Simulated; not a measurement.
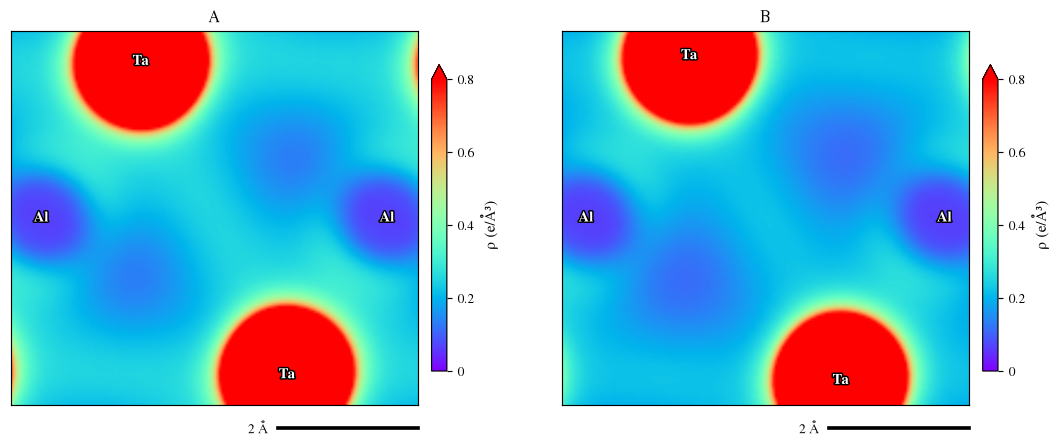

TaAl3. The valence electron density of two cells that differ in size, on the (11̄0) plane of each (indices in the axes of the calculation cell), at one length scale and on one colour scale: B has 16.4 Å³ an atom and A 14.8.

The calculation used an electronic-structure code, DFT PBEsol, scalar-relativistic, plane waves, PAW.

> What changes from the larger cell to the smaller?

From the larger cell to the smaller, Ta–Al goes from 2.75 to 2.66 Å, and the density at its midpoint from 0.28 to 0.32 e/Å³; the pressure goes from −6 to 8 GPa.

Cost: of two timed runs behind this (PBEsol single point; inputs of 4 atoms), the shorter needed 11 s of wall time and the longer 12 s, on 2 threads of Arm Neoverse V2. The hosts were shared, and the program was a development build.
